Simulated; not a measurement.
## Where Cs_B puts its levels in the gap of BP (F-43m)

Charge states of Cs_B in BP (F-43m), set against the band edges. Model: a cell of 54 host atoms with 1 B taken out and 1 Cs put in.

Method: place-levels on r2SCAN runs: charge-transition levels and formation energies with image-charge correction and potential alignment at the atomic sites; PAW set soft_1.

**1. Set-up**

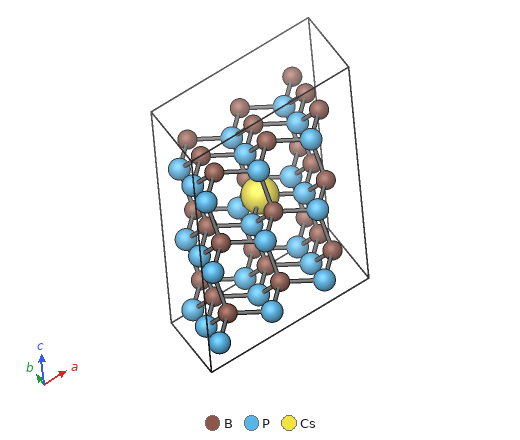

The starting structure, seen slightly off an axis (boron brown, phosphorus blue, caesium yellow).

The cell holds 54 atoms: 26 B, 27 P and 1 Cs. Cell: a = 9.623 Å, b = 9.623 Å, c = 9.623 Å, α = 60.0°, β = 60.0°, γ = 60.0°. It derives from BP (space group F-43m). Nearest the centre at fractional (0.667, 0.333, 0.667): Cs47 at 0.00 Å, P22 at 1.96 Å, P40 at 1.96 Å, P24 at 1.96 Å, P28 at 1.96 Å, B41 at 3.21 Å, B35 at 3.21 Å, B29 at 3.21 Å.

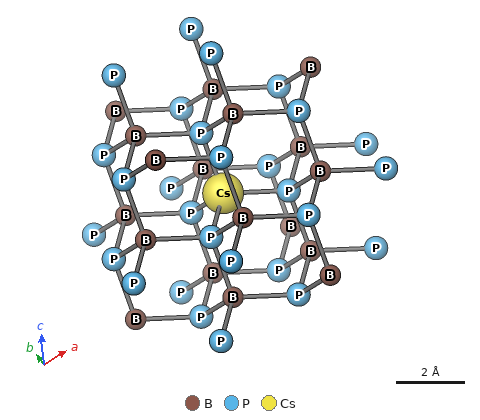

The atoms within 5 Å of the centre.

Known beforehand: the electronic dielectric constant, 9.31, and the static one, 9.42, computed on the host (DFPT, PBEsol, on the r2SCAN cell), and a cell off the functional's own equilibrium shifts the ionic part.

The cell's shortest repeat is 9.6 Å.

**2. The runs of each charge state**

A transition level is the Fermi level at which two charge states cost the same, so each charge needs its own total energy, at its own relaxed structure.

Random displacements of about 0.05 Å break the site symmetry at the start, so that the relaxation can reach a distorted minimum if there is one. Forces are taken on a 2×2×2 shifted mesh. The cell holds 2 electrons more than the neutral one, with a uniform background that keeps it neutral on the whole.

The sampling was tested on the host first: at the k-points planned (1x1x1 shifted 0.25 0.25 0.25) its energy lies 0.152 eV an atom from the dense-mesh value, so the final energies take a denser sampling.

One state's input; the others differ in charge, spin, start and seed, and in occupations where the table says so.

qm2.relax/input.yaml

```yaml
crystal:
  lattice:
    - [0.0, 6.80455623, 6.80455623]
    - [6.80455623, 0.0, 6.80455623]
    - [6.80455623, 6.80455623, 0.0]
  atoms:
    - { symbol: B, position: [0.0, 0.0, 0.0] }
    - { symbol: P, position: [0.25, 0.25, 0.25] }
[... 2 atom lines left out ...]
    - { symbol: B, position: [0.0, 0.0, 0.66666667] }
    - { symbol: P, position: [0.25, 0.25, 0.91666667] }
[... 2 atom lines left out ...]
    - { symbol: B, position: [0.0, 0.33333333, 0.33333333] }
    - { symbol: P, position: [0.25, 0.58333333, 0.58333333] }
    - { symbol: B, position: [0.0, 0.33333333, 0.66666667] }
[... 10 atom lines left out ...]
    - { symbol: P, position: [0.58333333, 0.25, 0.58333333] }
[... 1 atom line left out ...]
    - { symbol: P, position: [0.58333333, 0.25, 0.91666667] }
    - { symbol: B, position: [0.33333333, 0.33333333, 0.0] }
    - { symbol: P, position: [0.58333333, 0.58333333, 0.25] }
[... 1 atom line left out ...]
    - { symbol: P, position: [0.58333333, 0.58333333, 0.58333333] }
    - { symbol: B, position: [0.33333333, 0.33333333, 0.66666667] }
[... 5 atom lines left out ...]
    - { symbol: B, position: [0.33333333, 0.66666667, 0.66666667] }
[... 1 atom line left out ...]
    - { symbol: B, position: [0.66666667, 0.0, 0.0] }
[... 2 atom lines left out ...]
    - { symbol: P, position: [0.91666667, 0.25, 0.58333333] }
    - { symbol: B, position: [0.66666667, 0.0, 0.66666667] }
[... 1 atom line left out ...]
    - { symbol: B, position: [0.66666667, 0.33333333, 0.0] }
[... 1 atom line left out ...]
    - { symbol: B, position: [0.66666667, 0.33333333, 0.33333333] }
[... 1 atom line left out ...]
    - { symbol: Cs, position: [0.66666667, 0.33333333, 0.66666667] }
[... 3 atom lines left out ...]
    - { symbol: B, position: [0.66666667, 0.66666667, 0.33333333] }
[... 1 atom line left out ...]
    - { symbol: B, position: [0.66666667, 0.66666667, 0.66666667] }
    - { symbol: P, position: [0.91666667, 0.91666667, 0.91666667] }
  host:
    repeats: [3, 3, 3]
    atoms:
      - { symbol: B, position: [0.0, 0.0, 0.0] }
      - { symbol: P, position: [0.75, 0.75, 0.75] }
total_charge: -2
basis:
  ecutwfc: 500
  xc_grid: 2
hamiltonian:
  xc: r2scan
  pseudopotentials: { kind: paw, paw: { folder: soft_1 } }
kpoints:
  mp_grid: { grid: [2, 2, 2], shift: [0.5, 0.5, 0.5] }
scf:
  occupations: { method: fixed }
  max_iter: 80
output:
  forces: true
  charged_corrections:
    epsilon: 9.31
    static_epsilon: 9.42
    defect_position: [0.666667, 0.333333, 0.666667]
relax:
  f_tol: 0.02
  max_steps: 80
  random_displacement: { amplitude: 0.05, seed: 9073 }
checkpoint:
  write: "../qm2.relax.run"
  compress: false
  write_wavefunctions: true
  write_every: 100000
```

On the command line:

```sh
> dft run input.yaml --threads 4 --pin off --max-ram 7536MiB --backend cpu --events-out ev --progress --plain --runs-dir out
```

The run of this state that the levels use, under r2SCAN:

qm2.point/input.yaml

```yaml
crystal:
  checkpoint: "../qm2.relax.run"
  host: checkpoint
total_charge: -2
basis:
  ecutwfc: 500
  xc_grid: 2
hamiltonian:
  xc: r2scan
  pseudopotentials: { kind: paw, paw: { folder: soft_1 } }
kpoints:
  mp_grid: { grid: [2, 2, 2], shift: [0.5, 0.5, 0.5] }
scf:
  occupations: { method: fixed }
  max_iter: 80
output:
  forces: true
  eigenvalues: true
  charged_corrections:
    epsilon: 9.31
    static_epsilon: 9.42
    defect_position: [0.666667, 0.333333, 0.666667]
  eigenstates: { localisation: true }
  populations: true
  band_densities: [{ bands: [v1, v1] }, { bands: [c1, c1] }]
  write_density: true
  write_potential: true
  volumetric_format: npy
checkpoint:
  read: "../qm2.relax.run"
  write: "../qm2.point.run"
  compress: false
  write_wavefunctions: false
  write_every: 100000
```

Relaxations under r2SCAN at a 2×2×2 shifted mesh; times on 4 threads of Arm Neoverse V2, shared host:

| charge | moment (μB) | occupations | outcome | steps | largest displacement against the far atoms (Å) | time |
| --- | --- | --- | --- | --- | --- | --- |
| −2 | 0 | fixed | converged | 10 | 0.83 | 3.5 min |
| −1 | 1 | fixed | converged | 13 | 0.85 | 12 min |
| 0 | 0 | fixed | converged | 15 | 0.86 | 4.9 min |
| 0 | 2 | fixed | converged | 9 | 0.81 | 8.3 min |
| +1 | 1 | fixed | converged | 10 | 0.75 | 8.8 min |
| +1 | 3 | fixed | converged | 9 | 0.75 | 7.7 min |
| −2 | 2 | fixed | converged | 11 | 0.84 | 11 min |

Single points under r2SCAN at a 2×2×2 shifted mesh; times on 4 threads of Arm Neoverse V2, shared host:

| charge | moment (μB) | occupations | outcome | time |
| --- | --- | --- | --- | --- |
| −2 | 0 | fixed | converged | 21 s |
| −1 | 1 | fixed | converged | 49 s |
| 0 | 0 | fixed | converged | 21 s |
| 0 | 2 | fixed | converged | 50 s |
| +1 | 1 | fixed | converged | 49 s |
| +1 | 3 | fixed | converged | 55 s |
| −2 | 2 | fixed | converged | 53 s |

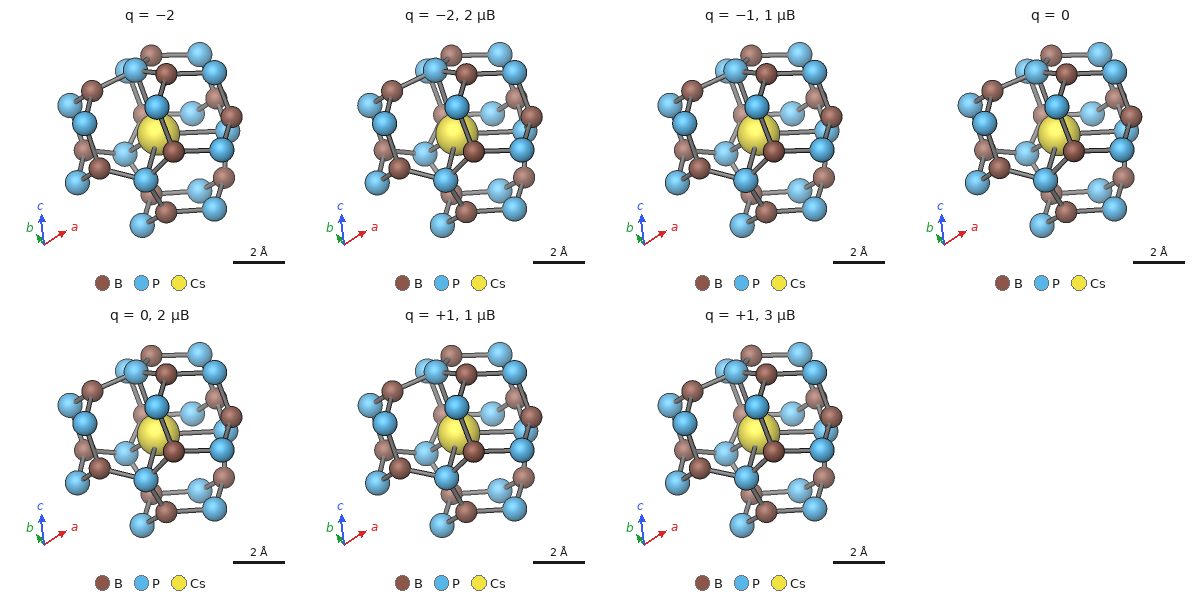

The structures near the centre after relaxation with r2SCAN, by charge.

Distances (Å) from Cs47 to the nearest atoms after relaxation with r2SCAN:

| charge | moment (μB) | 1. | 2. | 3. | 4. | 5. | 6. |
| --- | --- | --- | --- | --- | --- | --- | --- |
| −2 | 0 | P 2.78 | P 2.79 | P 2.79 | P 2.79 | B 3.24 | B 3.24 |
| −2 | 2 | P 2.73 | P 2.76 | P 2.77 | P 2.77 | B 3.19 | B 3.20 |
| −1 | 1 | P 2.74 | P 2.75 | P 2.75 | P 2.77 | B 3.20 | B 3.22 |
| 0 | 0 | P 2.71 | P 2.72 | P 2.73 | P 2.76 | B 3.19 | B 3.20 |
| 0 | 2 | P 2.72 | P 2.72 | P 2.72 | P 2.74 | B 3.21 | B 3.21 |
| +1 | 1 | P 2.69 | P 2.70 | P 2.70 | P 2.70 | B 3.22 | B 3.22 |
| +1 | 3 | P 2.70 | P 2.70 | P 2.70 | P 2.71 | B 3.21 | B 3.21 |

**3. place-levels, r2SCAN**

A charged cell interacts with its images and the background, and its potential has another zero than the host's. place-levels removes the first by a point-charge model, screened by the static dielectric constant since the ions have relaxed around the charge, and the second by comparing potentials at atoms far from the defect.

The host is a run of the defect-free crystal in the same cutoffs, grids and k-points, so that basis and sampling errors cancel in part in the differences. The host is run in a cell of 2 atoms on a matching mesh. Its band edges are searched through the zone by a band path, so the gap is smaller than, or equal to, that on the mesh. Chemical potentials are energies per atom of B (alpha-rhombohedral (B12)) and Cs (bcc), run with the same functional and cutoff.

levels.point.yaml

```yaml
host:
  run: host.point.run
states: [qm2.point.run, qm1_M1.point.run, q0.point.run, q0_M2.point.run, qp1_M1.point.run, qp1_M3.point.run, qm2_M2.point.run]
geometry_from:
  qm2.point.run: qm2.relax.run
  qm1_M1.point.run: qm1_M1.relax.run
  q0.point.run: q0.relax.run
  q0_M2.point.run: q0_M2.relax.run
  qp1_M1.point.run: qp1_M1.relax.run
  qp1_M3.point.run: qp1_M3.relax.run
  qm2_M2.point.run: qm2_M2.relax.run
  host.point.run: host.relax.run
chemical_potentials:
  B:
    energy: -156.554104
    dataset: <sha256 of the dataset>
  Cs:
    energy: -5686.056881
    dataset: "<sha256 of the dataset>"
epsilon: 9.31
static_epsilon: 9.42
vertical:
  - { from: qm1_M1.point.run, to: qm1_M1.point_neutral.run }
```

On the command line:

```sh
> dft place-levels levels.point.yaml -- --threads 4 --pin off --max-ram 7536MiB
```

Numbers of over 12 decimals in the logs are rounded to 6 here.

What it wrote:

```text
[... repeated set-up lines and file paths are left out, and long positions are rounded to six places ...]
(+1/0) 0.563 eV above the valence edge, 0.844 eV under the conduction edge
(0/-1) 1.220 eV above the valence edge, 0.188 eV under the conduction edge
(-1/-2) 1.482 eV above the valence edge (+1.575 eV without the band-filling correction), in the conduction band
formation energy of charge +1: +11.434 eV with the Fermi level at the valence edge
formation energy of charge 0: +11.996 eV with the Fermi level at the valence edge
formation energy of charge -1: +13.216 eV with the Fermi level at the valence edge
formation energy of charge -2: +14.698 eV with the Fermi level at the valence edge
vertical -1 to 0: no energy, since no alignment is typed
  the change from vertical[0].from (qm1_M1.point.run) to vertical[0].to (qm1_M1.point_neutral.run): by its potential at epsilon 9.31 it stands at 0.543 0.171 0.540, with an rms radius of about 3.5 Å (2.0 2.2 2.0 Å across the planes of the cell's vectors); [...]
  edges by r2scan, gap 1.407 eV; the host is sampled to repeats of 19.25 Å
  the defect's cells are sampled to repeats of 19.25 Å, like sampling
  charge +1: -30277.8892 eV with its correction of +0.674 eV, at epsilon 9.42, aligned at sites: +0.4163 eV, mean over 19 atomic sites at or beyond 4.81 Å from the defect at [0.6667, 0.3333, 0.6667], with +0.000000 for the charge's moments and without [...]
  charge 0: +0.000 eV for its dipole among its images, +0.000 omitted
  charge -1: -30257.6479 eV with its correction of -0.301 eV, at epsilon 9.42, aligned at sites: +0.5585 eV, mean over 19 atomic sites at or beyond 4.81 Å from the defect at [0.6667, 0.3333, 0.6667], with +0.000000 for the charge's moments and without [...]
  charge -2: -30246.8431 eV with its correction of -0.238 eV, at epsilon 9.42, aligned at sites: +0.6338 eV, mean over 19 atomic sites at or beyond 4.81 Å from the defect at [0.6667, 0.3333, 0.6667], with +0.000000 for the charge's moments and without [...]
  charge +1: states[5] (qp1_M3.point.run) stands 0.161 eV higher, with a moment of 3.00 μB against 1.00
  charge 0: states[2] (q0.point.run) stands 0.171 eV higher, with a moment of 0.00 μB against 2.00
  charge -2: states[6] (qm2_M2.point.run) stands 0.810 eV higher, with a moment of 2.00 μB against 0.00
  of states[4] (qp1_M1.point.run): how wide its charge is, is not read beside other atoms or cores, and a band state would take no correction. [...]
  of states[3] (q0_M2.point.run): stability_check_not_made
  of states[1] (qm1_M1.point.run): it parts from the run at its places by a charge that spreads by about 2.2 Å along one vector (1.4 Å or more is wide), by its potential at epsilon 9.31, taken for that of held ions (one typed too small widens it), where the [...]
  of states[0] (qm2.point.run): how wide its charge is, is not read beside other atoms or cores, and a band state would take no correction. [...]
  of states[5] (qp1_M3.point.run): how wide its charge is, is not read beside other atoms or cores, and a band state would take no correction. [...]
  of states[2] (q0.point.run): band_overlap_at_count; of the run under geometry_from: band_overlap_at_count
  of states[6] (qm2_M2.point.run): how wide its charge is, is not read beside other atoms or cores, and a band state would take no correction. [...]
  of vertical[0].from (qm1_M1.point.run): band_overlap_at_count; stability_check_not_made; of the run under geometry_from: band_overlap_at_count; [...]
  of vertical[0].to (qm1_M1.point_neutral.run): band_overlap_at_count
```

Wall time 0.37 s (4 threads of Arm Neoverse V2, shared host).

Levels between the charges placed, in eV above the valence top:

|  | gap (eV) | (+1/0) | (0/−1) | (−1/−2) |
| --- | --- | --- | --- | --- |
| r2SCAN | 1.41 | 0.56 | 1.22 | 1.48 |

Corrections by state:

| charge | moment (μB) | image terms and alignment (eV) | band filling (eV) | ε used | over the lowest of its charge, as the program ranks them, band filling apart (eV) |
| --- | --- | --- | --- | --- | --- |
| +1 | 1.0 | 0.674 | - | 9.42 | 0.000 |
| 0 | 2.0 | 0.000 | - | - | 0.000 |
| −1 | 1.0 | -0.301 | - | 9.42 | 0.000 |
| −2 | 0.0 | -0.238 | -0.094 | 9.42 | 0.000 |
| +1 | 3.0 | 0.676 | - | 9.42 | 0.161 |
| 0 | 0.0 | 0.000 | - | - | 0.171 |
| −2 | 2.0 | -0.262 | - | 9.42 | 0.810 |

The charged structures listed were also run neutral, and place-levels reads from each pair, by the potential or the spins, how wide the charge is by which they differ; that can be the carrier of either run.

| charge | rms radius (Å) | spread where it is widest against the cell (Å) | wide from (Å) | reading |
| --- | --- | --- | --- | --- |
| −1 | 3.5 | 2.16 | 1.36 | wide |

The neutral runs of these pairs need not share the spin of the lowest neutral state, and very wide values only mean spread over the cell.

From the program's caveats on the states, each cut to its opening words:

- charge +1 (1 μB), −2, +1 (3 μB), −2 (2 μB): how wide its charge is, is not read beside other atoms or cores, and a band state would take no correction
- charge +1 (1 μB): its alignment with the host at atomic sites is doubtful: the mean over the far sites moves by -0.1335 eV from their farther parts to their nearer, more than [...]
- charge +1 (1 μB), −1 (1 μB), 0, −2 (2 μB): filled levels lie above empty ones at the fixed electron count
- charge +1 (1 μB), 0 (2 μB), −1 (1 μB), +1 (3 μB), −2 (2 μB): flagged: stability check not made
- charge −1 (1 μB): it parts from the run at its places by a charge that spreads by about 2.2 Å along one vector (1.4 Å or more is wide), by its potential at epsilon 9.31, taken [...]
- charge −1 (1 μB): its alignment with the host at atomic sites is doubtful: the mean over the far sites moves by +0.0894 eV from their farther parts to their nearer, more than [...]
- charge −2: a band-filling correction moves a carrier to the host's band edge, which changes its energy by -0.094 eV
- charge −2: its alignment with the host at atomic sites is doubtful: the mean over the far sites moves by +0.1983 eV from their farther parts to their nearer, more than [...]
- charge +1 (3 μB): its alignment with the host at atomic sites is doubtful: the mean over the far sites moves by -0.1165 eV from their farther parts to their nearer, more than [...]
- charge −2 (2 μB): its alignment with the host at atomic sites is doubtful: the mean over the far sites moves by +0.0798 eV from their farther parts to their nearer, more than [...]
- charge −2 (2 μB): its moments are held at its close (magnetization.spin_locking), by a field of 0.452 eV a Bohr magneton, and its energy and levels are of the state that this [...]

The host's formation energy from the elements is -0.484 eV per atom; it sets how far the chemical potentials can move.

Limit set by the element alone; other compounds of these elements are not counted. Chemical potentials from the elements' reference states: B 0.00 eV, P -0.97 eV, Cs 0.00 eV. Formation energies (B-rich), with the Fermi level at the valence top and at the conduction bottom (gap 1.41 eV):

| charge | at valence top (eV) | at conduction bottom (eV) | correction included (eV) |
| --- | --- | --- | --- |
| +1 | 11.43 | 12.84 | 0.67 |
| 0 | 12.00 | 12.00 | 0.00 |
| −1 | 13.22 | 11.81 | -0.30 |
| −2 | 14.70 | 11.88 | -0.33 |

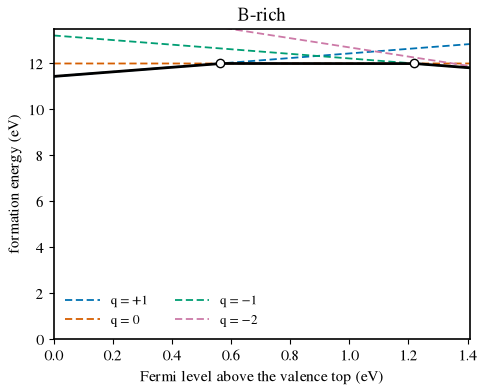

Formation energy against Fermi level; the thick line follows the lowest charge state and circles mark the transition levels.

Limit set by the element alone; other compounds of these elements are not counted. Chemical potentials from the elements' reference states: P 0.00 eV, B -0.97 eV, Cs 0.00 eV. Formation energy by charge state (P-rich; gap 1.41 eV):

| charge | at valence top (eV) | at conduction bottom (eV) | correction included (eV) |
| --- | --- | --- | --- |
| +1 | 10.47 | 11.87 | 0.67 |
| 0 | 11.03 | 11.03 | 0.00 |
| −1 | 12.25 | 10.84 | -0.30 |
| −2 | 13.73 | 10.92 | -0.33 |

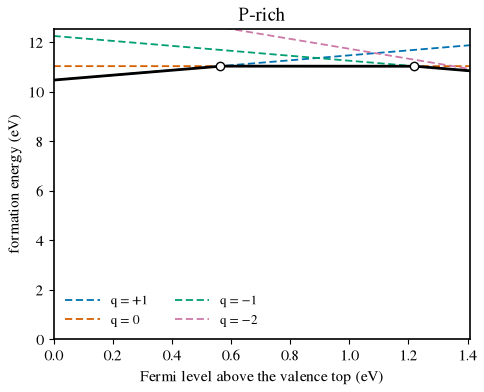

Formation energy against Fermi level; the thick line follows the lowest charge state and circles mark the transition levels.

The charge transition levels (eV, zero at the valence-band top of the host):

|  | conduction bottom | valence top |
| --- | --- | --- |
| Cs_B | 1.41 | 0.00 |

|  | level | energy (eV) |
| --- | --- | --- |
| Cs_B | (+1/0) | 0.56 |
| Cs_B | (0/−1) | 1.22 |
| Cs_B | (−1/−2) | 1.48 |

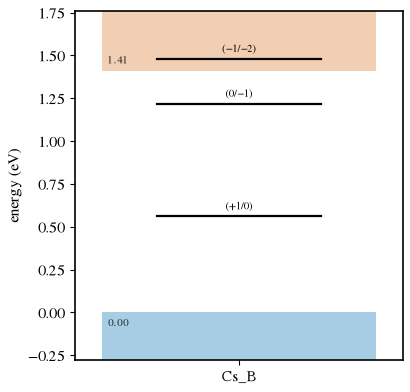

Charge transition levels. Shaded: valence and conduction bands.

**4. Summary of results**

```yaml
gap_of_the_host: 1.41 eV (r2SCAN)
level_plus_1_over_0: 0.56 eV above the valence top
level_0_minus_1: 1.22 eV above the valence top
level_minus_1_minus_2: 1.48 eV above the valence top, past the conduction bottom (1.58 eV above the valence top without the band-filling term)
lowest_of_the_charges_placed_just_above_the_valence_top_0p02_ev: +1
lowest_of_the_charges_placed_just_below_the_conduction_bottom_0p02_ev: −1
lowest_formation_energy_at_mid_gap_of_the_charges_run_b_rich: 12.00 eV
lowest_formation_energy_at_mid_gap_of_the_charges_run_p_rich: 11.03 eV
```

What this shows: Of the charges placed (−2, −1, 0 and +1), the lowest changes at 0.56 eV (+1/0) and 1.22 eV (0/−1) above the valence top, in a gap of 1.41 eV. (+1/0) and (0/−1) lie nearer to a band edge than the share of the finite-size correction in them (0.67 and 0.30 eV), and that correction holds for a localised charge alone. Charges above +1 were not placed, so these runs say nothing of levels that involve them. States placed: +1 at 1 μB and 3 μB; 0 at 2 μB and 0 μB; −1 at 1 μB; −2 at 0 μB and 2 μB. Other spin states or structures, where not listed, weren't placed. The program finds carriers beyond a band edge of the host and adds a band-filling term at charge −2 (-0.09 eV); steps to such a charge show no bound level, and a defect level inside a band would be read the same way. Cs is taken at its element; compounds, which aren't counted here, bound the chemical potentials and would shift these formation energies. The program doubts the alignment of potentials for at least one state, a sign that the cell is small. What this leaves open: r2SCAN makes the gap too small and tends to spread out bound carriers; spin–orbit coupling, which can matter with heavy atoms, is left out.

[Logs are printed without paths, hosts, clocks, repeated set-up lines and the standing remarks that a program may print on its own settings, such as how far it seeks lower states.]

[Hosts, paths, dates, database ids (printed as entryN), source tags and the programs' standing remarks are cut or masked in the printed files.]

[Where a table of states has a column of steps, it counts the stored structures, which are thinned; the runs took as many ionic steps or more.]

[A defect's name tells the site on which it was built; relaxed atoms can leave that site.]

[For some hosts the program warned that the k-mesh of the response run may be too coarse for force constants and the static dielectric constant; such warnings are not shown here.]
